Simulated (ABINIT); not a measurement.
## RuW: phonon calculation (part 1 of 2)

The run: phonon calculation of RuW (P-6m2, 2 atoms in the cell). Method and program: Kohn-Sham DFT of a periodic cell, LDA, PseudoDojo NC SR LDA v0.4.1 standard, no spin polarisation (ABINIT 10.8.3).

The structure derives from a Materials Project entry.

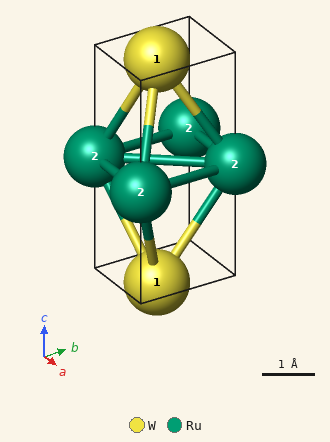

**Figure 1.** The structure (ball-and-stick view of the cell of the calculation, seen slightly off an axis; atoms are numbered from 1 in the order of the input). An atom can appear more than once, as a periodic image.

## The input
```
ndtset 2

pp_dirpath "./"
pseudos "W.upf, Ru.upf"

acell 2.7668085886 2.7668085886 4.46223994 Angstrom
rprim
     1.0000000000     0.0000000000     0.0000000000
    -0.5000000000     0.8660254038     0.0000000000
     0.0000000000     0.0000000000     1.0000000000
ntypat 2
znucl 74 44
natom 2
typat 1 2
xred
            2/3            1/3            0.0
            0.0            0.0            1/2

ecut 35.0

ngkpt 12 12 8
nshiftk 1
shiftk 0.0 0.0 0.0

ixc 7

nband 23
occopt 3
tsmear 0.1 eV

nstep 80

prteig 0
prtebands 0
prtwf 0
prtden 0
prtpot 0

kptopt1 1
tolvrs1 1.0e-15
prtwf1 1
tolwfr1 1.0e-14
nbdbuf1 4
nline1 6

rfphon2 1
rfatpol2 1 2
rfdir2 1 1 1
getwfk2 1
kptopt2 2
nqpt2 1
qpt2 0.0 0.0 0.0
tolvrs2 1.0e-8
```

## File mrgddb.in
```
merged_DDB
RuW
2
runo_DS1_DDB
runo_DS2_DDB
```

## File anaddb.abi
```
ddb_filepath "merged_DDB"
output_file "anaddb.abo"
outdata_prefix "ana"
asr 1
chneut 0
dipdip 0
dieflag 0
enunit 0
eivec 1
nph1l 1
qph1l 0.0 0.0 0.0 1.0
```

Run on 4 threads of AMD EPYC (Zen 5), 32 GiB of memory available, shared host.

Launch command:
```bash
mpirun --bind-to none -np 4 abinit run.abi > log 2>&1
mrgddb < mrgddb.in > mrgddb.log 2>&1
anaddb anaddb.abi > anaddb.log 2>&1
```

## Output
```
.Version 10.8.3 of ABINIT
 DATASET    1 : space group P-6 m 2 (#187); Bravais hP (primitive hexag.)
================================================================================
 Values of the parameters that define the memory need for DATASET  1.
     intxc =       0    ionmov =       0      iscf =       7    lmnmax =       8
     lnmax =       8     mgfft =      48  mpssoang =       4    mqgrid =    3001
     natom =       2  nloc_mem =       1    nspden =       1   nspinor =       1
    nsppol =       1      nsym =      12    n1xccc =    2501    ntypat =       2
    occopt =       3   xclevel =       1
       mpw =        1992          nfft =       43200          nkpt =          95
================================================================================
================================================================================

 DATASET    2 : space group P-6 m 2 (#187); Bravais hP (primitive hexag.)
================================================================================
 Values of the parameters that define the memory need for DATASET  2 (RF).
     intxc =       0      iscf =       7    lmnmax =       8     lnmax =       8
     mgfft =      48  mpssoang =       4    mqgrid =    3001     natom =       2
  nloc_mem =       1    nspden =       1   nspinor =       1    nsppol =       1
      nsym =      12    n1xccc =    2501    ntypat =       2    occopt =       3
   xclevel =       1
      nfft =       43200          nkpt =         580
================================================================================
================================================================================

--------------------------------------------------------------------------------
------------- Echo of variables that govern the present computation ------------
--------------------------------------------------------------------------------
 -outvars: echo values of preprocessed input variables --------
            acell      5.2285104753E+00  5.2285104753E+00  8.4324113947E+00 Bohr
              amu      1.83850000E+02  1.01070000E+02
             ecut      3.50000000E+01 Hartree
           getwfk1          0
           getwfk2          1
                       outvar_i_n : Printing only first  50 k-points.
              ixc           7
           jdtset        1    2
                       outvar_i_n : Printing only first  50 k-points.
           kptopt1          1
           kptopt2          2
         kptrlatt       12    0    0      0   12    0      0    0    8
          kptrlen      6.27421257E+01
            natom           2
            nband1         23
            nband2         23
           nbdbuf1          4
           nbdbuf2          2
           ndtset           2
            ngfft          30      30      48
             nkpt1         95
             nkpt2        580
            nline1          6
            nline2          4
             nqpt1          0
             nqpt2          1
            nstep          80
             nsym          12
           ntypat           2
                       prtocc : prtvol=0, do not print more k-points.
                       prtocc : prtvol=0, do not print more k-points.
           occopt           3
        optdriver1          0
        optdriver2          1
           prtden           0
        prtebands           0
           prteig           0
            prtwf1          1
            prtwf2          0
           rfphon1          0
           rfphon2          1
            rprim      1.0000000000E+00  0.0000000000E+00  0.0000000000E+00
                      -5.0000000000E-01  8.6602540380E-01  0.0000000000E+00
                       0.0000000000E+00  0.0000000000E+00  1.0000000000E+00
          spgroup         187
           tolvrs1     1.00000000E-15
           tolvrs2     1.00000000E-08
           tolwfr1     1.00000000E-14
           tolwfr2     0.00000000E+00
           tsmear      3.67493222E-03 Hartree
            typat      1  2
                       outvars : Printing only first  50 k-points.
           xangst      1.3834042943E+00  7.9870884173E-01  0.0000000000E+00
                       0.0000000000E+00  0.0000000000E+00  2.2311199700E+00
            xcart      2.6142552376E+00  1.5093409652E+00  0.0000000000E+00
                       0.0000000000E+00  0.0000000000E+00  4.2162056973E+00
             xred      6.6666666667E-01  3.3333333333E-01  0.0000000000E+00
                       0.0000000000E+00  0.0000000000E+00  5.0000000000E-01
            znucl       74.00000   44.00000

================================================================================

 chkinp: Checking input parameters for consistency, jdtset=   1.

 chkinp: Checking input parameters for consistency, jdtset=   2.

================================================================================
== DATASET  1 ==================================================================

--- !DatasetInfo
iteration_state: {dtset: 1, }
dimensions: {natom: 2, nkpt: 95, mband: 23, nsppol: 1, nspinor: 1, nspden: 1, mpw: 1992, }
cutoff_energies: {ecut:  35.0, pawecutdg:  -1.0, }
electrons: {nelect:   3.00000000E+01, charge:   0.00000000E+00, occopt:   3.00000000E+00, tsmear:   3.67493222E-03, }
meta: {optdriver: 0, ionmov: 0, optcell: 0, iscf: 7, paral_kgb: 0, }
...

 Exchange-correlation functional for the present dataset will be:
  LDA: Perdew-Wang 92 LSD fit to Ceperley-Alder data - ixc=7
  J.P.Perdew and Y.Wang, PRB 45, 13244 (1992)

 Real(R)+Recip(G) space primitive vectors, cartesian coordinates (Bohr,Bohr^-1):
 R(1)=  5.2285105  0.0000000  0.0000000  G(1)=  0.1912591  0.1104235  0.0000000
 R(2)= -2.6142552  4.5280229  0.0000000  G(2)=  0.0000000  0.2208469  0.0000000
 R(3)=  0.0000000  0.0000000  8.4324114  G(3)=  0.0000000  0.0000000  0.1185900
 Unit cell volume ucvol=  1.9963578E+02 bohr^3
 Angles (23,13,12)=  9.00000000E+01  9.00000000E+01  1.20000000E+02 degrees

 getcut: wavevector=  0.0000  0.0000  0.0000  ngfft=  30  30  48
         ecut(hartree)=     35.000   => boxcut(ratio)=   2.13742

--- Pseudopotential description ------------------------------------------------
- pspini: atom type   1  psp file is ./W.upf
  74.00000  14.00000  180309                  znucl, zion, pspdat
12 -1012 3 -1 1380                            pspcod,pspxc,lmax,lloc,mmax
     nproj     2     2     2     2

- pspini: atom type   2  psp file is ./Ru.upf
  44.00000  16.00000  180309                  znucl, zion, pspdat
12 -1012 2 -1 1548                            pspcod,pspxc,lmax,lloc,mmax
     nproj     2     2     2     0

   9.47431897E+02                                ecore*ucvol(ha*bohr**3)
--------------------------------------------------------------------------------

================================================================================

--- !BeginCycle
iteration_state: {dtset: 1, }
solver: {iscf: 7, nstep: 80, nline: 6, wfoptalg: 0, }
tolerances: {tolwfr: 1.00E-14, tolvrs: 1.00E-15, }
...

     iter   Etot(hartree)      deltaE(h)  residm     vres2
 ETOT  1  -176.67332306972    -1.767E+02 8.086E-02 2.360E+03
 ETOT  2  -174.19255823069     2.481E+00 1.194E-04 2.366E+04
 ETOT  3  -177.04245704602    -2.850E+00 1.192E-02 5.052E+01
 ETOT  4  -177.04987162048    -7.415E-03 3.548E-05 1.538E-01
 ETOT  5  -177.04991634651    -4.473E-05 1.631E-06 3.866E-03
 ETOT  6  -177.04991690211    -5.556E-07 2.148E-08 3.207E-03
 ETOT  7  -177.04991727783    -3.757E-07 2.677E-09 3.383E-04
 ETOT  8  -177.04991731413    -3.630E-08 2.138E-10 1.626E-07
 ETOT  9  -177.04991731418    -5.019E-11 2.873E-12 6.766E-08
 ETOT 10  -177.04991731418    -8.242E-12 4.983E-14 3.883E-09
 ETOT 11  -177.04991731418     1.222E-12 8.598E-15 1.324E-11
 ETOT 12  -177.04991731418    -7.390E-13 9.899E-15 1.949E-12
 ETOT 13  -177.04991731419    -1.563E-12 9.283E-15 2.916E-15
 ETOT 14  -177.04991731418     1.478E-12 9.280E-15 1.471E-16

 At SCF step   14  max residual=  9.28E-15 < tolwfr=  1.00E-14 AND vres2   =  1.47E-16 < tolvrs=  1.00E-15 =>converged.

 Cartesian components of stress tensor (hartree/bohr^3)
  sigma(1 1)=  4.20430973E-04  sigma(3 2)=  0.00000000E+00
  sigma(2 2)=  4.20430972E-04  sigma(3 1)=  0.00000000E+00
  sigma(3 3)=  5.02354632E-04  sigma(2 1)=  0.00000000E+00

--- !ResultsGS
iteration_state: {dtset: 1, }
comment   : Summary of ground state results
lattice_vectors:
- [  5.2285105,   0.0000000,   0.0000000, ]
- [ -2.6142552,   4.5280229,   0.0000000, ]
- [  0.0000000,   0.0000000,   8.4324114, ]
lattice_lengths: [   5.22851,    5.22851,    8.43241, ]
lattice_angles: [ 90.000,  90.000, 120.000, ] # degrees, (23, 13, 12)
lattice_volume:   1.9963578E+02
convergence: {deltae:  1.478E-12, res2:  1.471E-16, residm:  9.280E-15, diffor: null, }
etotal    :  -1.77049917E+02
entropy   :   0.00000000E+00
fermie    :   6.56999503E-01
cartesian_stress_tensor: # hartree/bohr^3
- [  4.20430973E-04,   0.00000000E+00,   0.00000000E+00, ]
- [  0.00000000E+00,   4.20430972E-04,   0.00000000E+00, ]
- [  0.00000000E+00,   0.00000000E+00,   5.02354632E-04, ]
pressure_GPa:  -1.3173E+01
xred      :
- [  6.6667E-01,   3.3333E-01,   0.0000E+00,  W]
- [  0.0000E+00,   0.0000E+00,   5.0000E-01, Ru]
cartesian_forces: # hartree/bohr
- [  0.00000000E+00,   0.00000000E+00,  -0.00000000E+00, ]
- [  0.00000000E+00,   0.00000000E+00,  -0.00000000E+00, ]
force_length_stats: {min:   0.00000000E+00, max:   0.00000000E+00, mean:   0.00000000E+00, }
...

 Integrated electronic density in atomic spheres:
 ------------------------------------------------
 Atom  Sphere_radius  Integrated_density
    1        2.00000         10.20393667
    2        2.00000         12.88113841
================================================================================

 ----iterations are completed or convergence reached----

 Mean square residual over all n,k,spin=   33.613E-16; max=  92.802E-16
 reduced coordinates (array xred) for    2 atoms
       0.666666666667      0.333333333333      0.000000000000
       0.000000000000      0.000000000000      0.500000000000
 rms dE/dt=  1.2437E-27; max dE/dt=  2.1541E-27; dE/dt below (all hartree)
    1       0.000000000000      0.000000000000      0.000000000000
    2       0.000000000000      0.000000000000      0.000000000000

 cartesian coordinates (angstrom) at end:
    1      1.38340429430000     0.79870884172654     0.00000000000000
    2      0.00000000000000     0.00000000000000     2.23111997000000

 cartesian forces (hartree/bohr) at end:
    1      0.00000000000000     0.00000000000000    -0.00000000000000
    2      0.00000000000000     0.00000000000000    -0.00000000000000
 frms,max,avg= 0.0000000E+00 0.0000000E+00   0.000E+00  0.000E+00  0.000E+00 h/b

 cartesian forces (eV/Angstrom) at end:
    1      0.00000000000000     0.00000000000000    -0.00000000000000
    2      0.00000000000000     0.00000000000000    -0.00000000000000
 frms,max,avg= 0.0000000E+00 0.0000000E+00   0.000E+00  0.000E+00  0.000E+00 e/A
 length scales=  5.228510475263  5.228510475263  8.432411394687 bohr
              =  2.766808588600  2.766808588600  4.462239940000 angstroms
 Fermi (or HOMO) energy (hartree) =   0.65700   Average Vxc (hartree)=  -0.53414
 Eigenvalues (hartree) for nkpt=  95  k points:
 kpt#   1, nband= 23, wtk=  0.00087, kpt=  0.0000  0.0000  0.0000 (reduced coord)
  -2.04989   -2.00262   -0.90328   -0.89133   -0.89133   -0.73525   -0.71165   -0.71165
   0.34248    0.44870    0.58674    0.58674    0.60314    0.64352    0.64352    0.65212
   0.65212    0.70069    0.79167    0.79167    1.03969    1.17012    1.25518
      occupation numbers for kpt#   1
   2.00000    2.00000    2.00000    2.00000    2.00000    2.00000    2.00000    2.00000
   2.00000    2.00000    2.00000    2.00000    2.00000    1.95027    1.95027    1.58061
   1.58061    0.00001    0.00000    0.00000    0.00000    0.00000    0.00000
 prteigrs : prtvol=0 or 1, do not print more k-points.

--- !EnergyTerms
iteration_state     : {dtset: 1, }
comment             : Components of total free energy in Hartree
kinetic             :  5.28955616023621E+01
hartree             :  2.32947887409847E+01
xc                  : -3.34824588676133E+01
Ewald energy        : -1.40327684436298E+02
psp_core            :  4.74580204025071E+00
local_psp           : -1.04456616423205E+02
non_local_psp       :  2.02826978868731E+01
internal            : -1.77047909456646E+02
'-kT*entropy'       : -2.00785753829196E-03
total_energy        : -1.77049917314184E+02
total_energy_eV     : -4.81777368485527E+03
band_energy         : -1.01618075383642E+01
...

 Cartesian components of stress tensor (hartree/bohr^3)
  sigma(1 1)=  4.20430973E-04  sigma(3 2)=  0.00000000E+00
  sigma(2 2)=  4.20430972E-04  sigma(3 1)=  0.00000000E+00
  sigma(3 3)=  5.02354632E-04  sigma(2 1)=  0.00000000E+00

-Cartesian components of stress tensor (GPa)         [Pressure= -1.3173E+01 GPa]
- sigma(1 1)=  1.23695063E+01  sigma(3 2)=  0.00000000E+00
- sigma(2 2)=  1.23695063E+01  sigma(3 1)=  0.00000000E+00
- sigma(3 3)=  1.47797836E+01  sigma(2 1)=  0.00000000E+00

================================================================================
== DATASET  2 ==================================================================

--- !DatasetInfo
iteration_state: {dtset: 2, }
dimensions: {natom: 2, nkpt: 580, mband: 23, nsppol: 1, nspinor: 1, nspden: 1, mpw: 1992, }
cutoff_energies: {ecut:  35.0, pawecutdg:  -1.0, }
electrons: {nelect:   3.00000000E+01, charge:   0.00000000E+00, occopt:   3.00000000E+00, tsmear:   3.67493222E-03, }
meta: {optdriver: 1, rfphon: 1, }
...

 mkfilename : getwfk/=0, take file _WFK from output of DATASET   1.
```

Timing: the LDA phonon run behind this took 3.9 min on 4 MPI ranks of AMD EPYC 9R45 (Zen 5). The machine was shared with other jobs.
